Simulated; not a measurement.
# Zn: structure and electronic structure

Aim: relax Zn, then solve it with and without frozen cores. Methods of the runs shown: PAW, LAPW and crystal datasets. Its runs: relaxed (PAW); the reference run (LAPW, PAW and crystal datasets).

Computed with an electronic-structure code (DFT r²SCAN, with the methods named in each step, unless a step's input says otherwise).

**1. The starting structure**

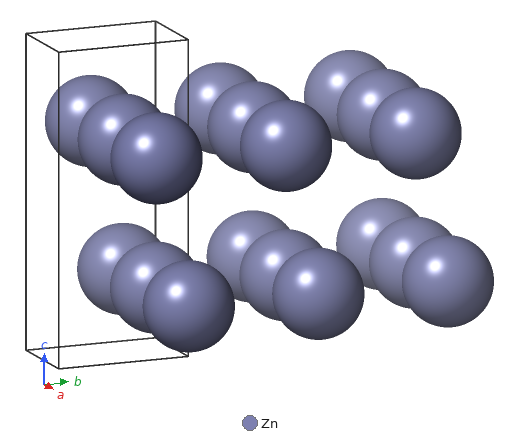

Start, viewed slightly off an axis; zinc blue. 3×3×1 cells are drawn.

Coordinates:

```cif
data_structure
_symmetry_space_group_name_H-M 'P 1'
_symmetry_Int_Tables_number 1
_cell_length_a 2.6648
_cell_length_b 2.6648
_cell_length_c 4.9467
_cell_angle_alpha 90.000
_cell_angle_beta 90.000
_cell_angle_gamma 120.000
_cell_volume 30.42
loop_
_atom_site_label
_atom_site_type_symbol
_atom_site_fract_x
_atom_site_fract_y
_atom_site_fract_z
_atom_site_occupancy
Zn1 Zn 0.33333 0.66667 0.25000 1
Zn2 Zn 0.66667 0.33333 0.75000 1
```

Atoms are numbered in the order of the input: Zn1, Zn2.

**2. Relaxed, PAW**

input.yaml

```yaml
crystal:
  lattice:
    - [2.6648, 0.0, 0.0]
    - [-1.3324, 2.307784496, 0.0]
    - [0.0, 0.0, 4.9467]
  atoms:
    - { symbol: Zn, position: [0.3333333333, 0.6666666667, 0.25] }
    - { symbol: Zn, position: [0.6666666667, 0.3333333333, 0.75] }
kpoints:
  mp_grid: { grid: [22, 22, 10] }
scf:
  occupations: { method: fermi_dirac, width: 0.05 }
hamiltonian:
  xc: r2scan
  pseudopotentials: { kind: paw }
output:
  forces: true
  stress: true
relax:
  f_tol: 0.003
  max_steps: 80
  cell: {}
```

The run is started by

```bash
$ dft run input.yaml --threads 1 --pin off --max-ram 3072MiB --backend cpu --events-out ev --progress --plain --runs-dir out
```

Output (excerpt; [...] marks lines left out):

```text
[...]
Pseudopotentials: kind: paw
Pseudopotential: Zn, paw, valence charge 12, recommended cutoff 500 eV (meta_gga)
Functional definition: r2SCAN
[...]
Crystal: 2 atoms, lattice volume = 30.421 Å³
Basis set: ecut = 500 eV, 775 PW (Γ), exchange–correlation on 80×80×160 points (64 copies of the dense FFT grid, shifted against one another)
Bands: 16, of which v1, the nominal top of the filled ones, is band 12 counted from 1 (11 counted from 0)
Symmetry: 24 space group operations
Space group: P63/mmc (ITA 194), of the structure as read, at distance tolerance 3.1e-5 Å
k-points: 312 of 4840
[...]
SCF iter   1: F=—  HF=-6651.338064 eV  |F-HF|=—  |Δ(HF+E_count)|=         —  Δρ=2.26e-2  dr2=7.67e-2  dr2_τ=2.05e-3  ethr=1.77e-3  ⟨swp⟩=5.2  Hψ=26375  notcnv=0
[...]
relax step   1: F+E_penalty+E_count = -6651.32016394 eV  Δ(F+E_penalty+E_count) = +0.000e0 eV  max|allowed force component| = 1.388e-16 eV/Å  Δτ_max = 0.0000 Å  P = -4.405 GPa  Ω = 30.421 Å³  (6 SCF iters, dr2 threshold 1.00e-7 eV, accepted)
[...]
relax step   3: F+E_penalty+E_count = -6651.34428032 eV  Δ(F+E_penalty+E_count) = -1.138e-3 eV  max|allowed force component| = 2.313e-16 eV/Å  Δτ_max = 0.0000 Å  P = +0.116 GPa  Ω = 28.718 Å³  energy of the carried Pulay correction = +5.049e-4 eV  (5 SCF iters, dr2 threshold 2.00e-7 eV, accepted)
[...]
relax step   4: F+E_penalty+E_count = -6651.34428604 eV  Δ(F+E_penalty+E_count) = -5.724e-6 eV  max|allowed force component| = 7.401e-17 eV/Å  Δτ_max = 0.0000 Å  P = -0.004 GPa  Ω = 28.762 Å³  energy of the carried Pulay correction = +4.910e-4 eV  (4 SCF iters, dr2 threshold 5.00e-8 eV, accepted)
[...]
```

**3. The output, continued: relaxed, PAW files**

The log, continued (excerpt; [...] marks lines left out):

```text
SCF iter   1: F=—  HF=-6651.343922 eV  |F-HF|=—  |Δ(HF+E_count)|=         —  Δρ=6.99e-5  dr2=4.09e-7  dr2_τ=2.60e-7  ethr=1.32e-9  ⟨swp⟩=4.1  Hψ=42913  notcnv=0
[...]
relax step   5: F+E_penalty+E_count = -6651.34392273 eV  Δ(F+E_penalty+E_count) = +3.633e-4 eV  max|allowed force component| = 7.401e-17 eV/Å  Δτ_max = 0.0000 Å  P = -0.028 GPa  Ω = 28.762 Å³  stress off target by 5.12e-2 GPa  SCF on the basis re-selected at this cell (its energy is not [...]
relax step   6: F+E_penalty+E_count = -6651.34392656 eV  Δ(F+E_penalty+E_count) = -3.829e-6 eV  max|allowed force component| = 4.001e-16 eV/Å  Δτ_max = 0.0000 Å  P = +0.000 GPa  Ω = 28.766 Å³  energy of the carried Pulay correction = -2.171e-6 eV  (5 SCF iters, dr2 threshold 6.55e-9 eV, accepted)
[...]
Fermi energy:    11.708150 eV
[...]
--- Forces (eV/Å), atoms counted from 1 ---
  atom   1  Zn     0.00000000    -0.00000000    -0.00000000
  atom   2  Zn     0.00000000     0.00000000     0.00000000
[...]
--- Stress (GPa, compression-positive) ---
       -0.003020      -0.000000       0.000000
       -0.000000      -0.003020       0.000000
        0.000000       0.000000       0.006606
  P = ⅓ Tr σ = 0.0002 GPa (0.002 kbar)
--- Relaxed structure (5 steps of the walk, 5 accepted, 2 SCFs on fresh bases) ---
  F+E_penalty+E_count = -6651.34392896 eV   max|allowed force component| = 4.001e-16 eV/Å   (the final SCF, on the basis selected at the relaxed cell)
  cell:  # Å, volume = 28.7660 Å³
    - [2.6173755490705175, 0.0, -2.2468593791239347e-33]
    - [-1.3086877745352588, 2.2667137167393117, -3.622514947151834e-33]
    - [-4.170871844312466e-33, -1.0172858156859672e-32, 4.848605563910415]
  atoms:
    - { symbol: Zn, position: [0.3333333333333333, 0.6666666666666666, 0.25] }
    - { symbol: Zn, position: [0.6666666666666666, 0.3333333333333333, 0.75] }
```

Run time: 2 min. Hardware: 1 thread of Arm Neoverse V1, shared host; peak memory 0.5 GiB.

Relaxation path:

```
step  energy from step 1 (eV/cell)  largest force component (eV/Å)  pressure (GPa)  volume (Å³)
   1                        0.0000                          0.0000           -4.41        30.42
   2                       -0.0230                          0.0000           -1.01        29.09
   3                       -0.0241                          0.0000            0.12        28.72
   4                       -0.0241                          0.0000            0.00        28.76
   5                       -0.0238                          0.0000           -0.03        28.76
   6                       -0.0238                          0.0000            0.00        28.77
   7                       -0.0238                          0.0000            0.00        28.77
```

Step 1 is the start. Steps 5, 7 repeat the geometry before on a plane-wave basis chosen anew for that cell, so the energy can jump there without any move; the table keeps such jumps.

| input's cell | before | after | change |
| --- | --- | --- | --- |
| a (Å) | 2.665 | 2.617 | -1.8 % |
| b (Å) | 2.665 | 2.617 | -1.8 % |
| c (Å) | 4.947 | 4.849 | -2.0 % |
| volume (Å³/atom) | 15.21 | 14.38 | -5.4 % |

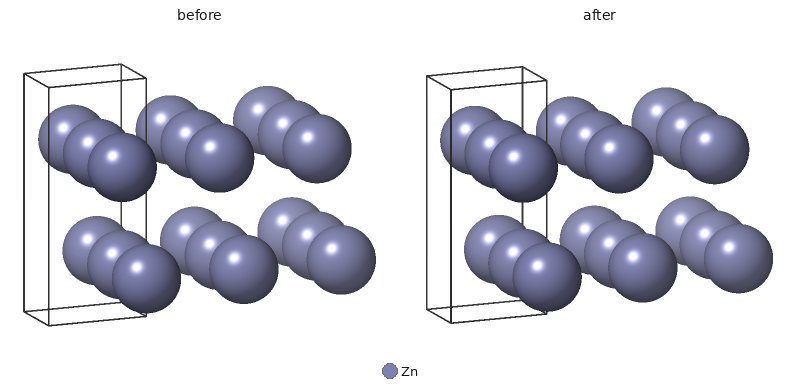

Start (left) and end (right) at the same scale.

**4. The relaxed cell, LAPW**

input.yaml

```yaml
crystal:
  lattice:
    - [2.6173755491, 0.0, 0.0]
    - [-1.3086877745, 2.2667137167, 0.0]
    - [0.0, 0.0, 4.8486055639]
  atoms:
    - { symbol: Zn, position: [0.3333333333, 0.6666666667, 0.25] }
    - { symbol: Zn, position: [0.6666666667, 0.3333333333, 0.75] }
kpoints:
  mp_grid: { grid: [22, 22, 10] }
scf:
  occupations: { method: fermi_dirac, width: 0.05 }
hamiltonian:
  xc: r2scan
  pseudopotentials: { kind: all_electron, lapw: { basis_error: 0.0005 } }
output:
  forces: true
  stress: true
  eigenvalues: true
```

The run is started by

```bash
$ dft run input.yaml --threads 1 --pin off --max-ram 3072MiB --backend cpu --events-out ev --progress --plain --runs-dir out
```

Output (excerpt; [...] marks lines left out):

```text
LAPW: plane waves up to 8.853 Å⁻¹, error target 5.0e-4 eV per atom; small_component_spin mean_spin; Zn in spheres of 1.309 Å, 20 of its electrons in bands, Dirac shells []
[...]
Pseudopotentials: kind: all_electron
Pseudopotential: Zn, LAPW, valence charge 20, Koelling and Harmon's equation, gaussian nucleus
[... 1 set-up line as earlier in the session ...]
[...]
Crystal: 2 atoms, lattice volume = 28.766 Å³
Basis set: ecut = 298.6303536809932 eV, 337 PW (Γ), exchange–correlation at level 3
Bands: 24, of which v1, the nominal top of the filled ones, is band 20 counted from 1 (19 counted from 0)
[... 2 set-up lines as earlier in the session ...]
k-points: 312 of 4840
[...]
SCF iter   1: F=—  HF=-97762.489309 eV  |F-HF|=—  |Δ(HF+E_count)|=         —  Δρ=1.85e-2  dr2=5.74e-2  dr2_τ=2.04e-1  ethr=1.43e-4  ⟨swp⟩=3.0  Hψ=50282  notcnv=0
[...]
the basis was enlarged: its passes take 2.5 MiB over the memory plan, 1 of 1 planned eigensolver slots
[...]
SCF iter   8: F=-97762.497402 eV  HF=-97762.497402 eV  |F-HF|=7.41e-8  |Δ(HF+E_count)|=   7.71e-7  Δρ=1.35e-5  dr2=4.01e-8  dr2_τ=3.88e-8  ethr=1.25e-9  ⟨swp⟩=3.0  Hψ=23067  notcnv=0
[...]
SCF converged after 8 iterations
Free energy (F): -97762.497402 eV
[...]
E sigma→0 (E₀):  -97762.495894 eV
Entropy (-TS):   -0.003016 eV (-1.508 meV/atom)
Fermi energy:    14.698934 eV
[...]
--- Forces (eV/Å), atoms counted from 1 ---
  atom   1  Zn    -0.00000000     0.00000000     0.00000000
  atom   2  Zn    -0.00000000    -0.00000000     0.00000000
[...]
--- Stress (GPa, compression-positive) ---
       -0.019907      -0.000000       0.000000
       -0.000000      -0.019907       0.000000
        0.000000       0.000000       0.019944
  P = ⅓ Tr σ = -0.0066 GPa (-0.066 kbar)
--- Band table (eV; the first three rows and the last of 312) ---
[... band rows left out ...]
[...]
```

Run time: 76 s. Hardware: 1 thread of Arm Neoverse V1, shared host; peak memory 0.84 GiB.

This run gives: pressure -0.01 GPa; no gap.

**5. The relaxed cell, PAW**

Edit input.yaml of step 4 so:

```diff
@@ -14,3 +14,3 @@
   xc: r2scan
-  pseudopotentials: { kind: all_electron, lapw: { basis_error: 0.0005 } }
+  pseudopotentials: { kind: paw }
 output:
```

The run is started by

```bash
$ dft run input.yaml --threads 1 --pin off --max-ram 3072MiB --backend cpu --events-out ev --progress --plain --runs-dir out
```

Output (excerpt; [...] marks lines left out):

```text
[...]
[... 3 set-up lines as earlier in the session ...]
[...]
Crystal: 2 atoms, lattice volume = 28.766 Å³
Basis set: ecut = 500 eV, 737 PW (Γ), exchange–correlation on 80×80×144 points (64 copies of the dense FFT grid, shifted against one another)
Bands: 16, of which v1, the nominal top of the filled ones, is band 12 counted from 1 (11 counted from 0)
[... 2 set-up lines as earlier in the session ...]
k-points: 312 of 4840
[...]
SCF iter   1: F=—  HF=-6651.359195 eV  |F-HF|=—  |Δ(HF+E_count)|=         —  Δρ=2.29e-2  dr2=7.33e-2  dr2_τ=2.46e-3  ethr=1.77e-3  ⟨swp⟩=5.3  Hψ=25932  notcnv=0
[...]
SCF iter   6: F=-6651.343929 eV  HF=-6651.343929 eV  |F-HF|=2.22e-9  |Δ(HF+E_count)|=   1.21e-6  Δρ=1.84e-5  dr2=5.01e-8  dr2_τ=1.87e-10  ethr=4.17e-10  ⟨swp⟩=6.2  Hψ=26085  notcnv=0
[...]
SCF converged after 6 iterations
Free energy (F): -6651.343929 eV
[...]
E sigma→0 (E₀):  -6651.342423 eV
Entropy (-TS):   -0.003011 eV (-1.505 meV/atom)
Fermi energy:    11.708120 eV
[...]
--- Forces (eV/Å), atoms counted from 1 ---
  atom   1  Zn    -0.00000000     0.00000000     0.00000000
  atom   2  Zn     0.00000000    -0.00000000     0.00000000
[...]
--- Stress (GPa, compression-positive) ---
       -0.002660      -0.000000       0.000000
        0.000000      -0.002660       0.000000
        0.000000       0.000000       0.007356
  P = ⅓ Tr σ = 0.0007 GPa (0.007 kbar)
--- Band table (eV; the first three rows and the last of 312) ---
  k-point 0: bands = ["0.4307", "2.5620", "3.4003", "3.6655", "3.6655", "3.7237", "3.7237", "4.0826", "4.0826", "4.3175", "4.3175", "7.6779", "8.7265", "26.6303", "30.2203", "30.8332"]
[...]
```

Wall time 19 s (1 thread of Arm Neoverse V1, shared host); peak memory 0.47 GiB.

In short: pressure 0.00 GPa; no gap.

**6. The relaxed cell, crystal datasets**

Edit input.yaml of step 5 so:

```diff
@@ -14,3 +14,3 @@
   xc: r2scan
-  pseudopotentials: { kind: paw }
+  pseudopotentials: { kind: all_electron, datasets: crystal }
 output:
```

The run is started by

```bash
$ dft run input.yaml --threads 1 --pin off --max-ram 3072MiB --backend cpu --events-out ev --progress --plain --runs-dir out
```

Output (excerpt; [...] marks lines left out):

```text
[...]
[... 1 set-up line as earlier in the session ...]
Pseudopotential: Zn, paw, valence charge 12, recommended cutoff 280 eV (normal), Koelling and Harmon's equation, gaussian nucleus
[... 1 set-up line as earlier in the session ...]
[...]
Crystal: 2 atoms, lattice volume = 28.766 Å³
Basis set: ecut = 280 eV, 325 PW (Γ), exchange–correlation on 60×60×108 points (27 copies of the dense FFT grid, shifted against one another)
Bands: 16, of which v1, the nominal top of the filled ones, is band 12 counted from 1 (11 counted from 0)
[... 2 set-up lines as earlier in the session ...]
k-points: 312 of 4840
[...]
SCF iter   1: F=—  HF=-97762.462622 eV  |F-HF|=—  |Δ(HF+E_count)|=         —  Δρ=3.88e-2  dr2=4.21e-1  dr2_τ=4.18e-3  ethr=1.84e-3  ⟨swp⟩=3.3  Hψ=27316  notcnv=0
[...]
Past the cutoffs: a stress includes 0.0054 GPa for waves and charges beyond them, in addition to the slope of what the spheres take
In the spheres:  the bands' charges fall short by 1.1e-6 e at most (sound up to 1e-3)
Fermi energy:    14.698696 eV
[...]
  The terms above E_closure are by the made datasets' own strengths, without shells solved beside the bands.
--- Forces (eV/Å), atoms counted from 1 ---
  atom   1  Zn    -0.00000000     0.00000000     0.00000000
  atom   2  Zn     0.00000000    -0.00000000     0.00000000
[...]
--- Stress (GPa, compression-positive) ---
       -0.003780       0.000000       0.000000
       -0.000000      -0.003780       0.000000
        0.000000       0.000000      -0.007467
  P = ⅓ Tr σ = -0.0050 GPa (-0.050 kbar)
--- Band table (eV; the first three rows and the last of 312) ---
  k-point 0: bands = ["3.4205", "5.5646", "6.4084", "6.6730", "6.6730", "6.7313", "6.7313", "7.0912", "7.0912", "7.3265", "7.3265", "10.6679", "11.7227", "29.6426", "33.2123"]
[...]
```

Run time: 51 s. Hardware: 1 thread of Arm Neoverse V1, shared host; peak memory 0.79 GiB.

Result: pressure -0.01 GPa; no gap.

**7. All runs together**

| run | pressure (GPa) | SCF cycles, all passes | time |
| --- | --- | --- | --- |
| Relaxed cell, LAPW | -0.01 | 8 | 76 s |
| Relaxed cell, PAW | 0.00 | 6 | 19 s |
| Relaxed cell, crystal datasets | -0.01 | 9 | 51 s |

**8. Results**

| quantity | value |
| --- | --- |
| volume, relaxed (PAW) | 14.383 Å³/atom, P6_3/mmc |
| gap (LAPW) | none |

In words: Relaxing changes the volume by -5.4 %, to 14.38 Å³/atom. Bands cross the Fermi level: the crystal is a metal at this level. In pressure, PAW differs from LAPW by less than 0.01 GPa.
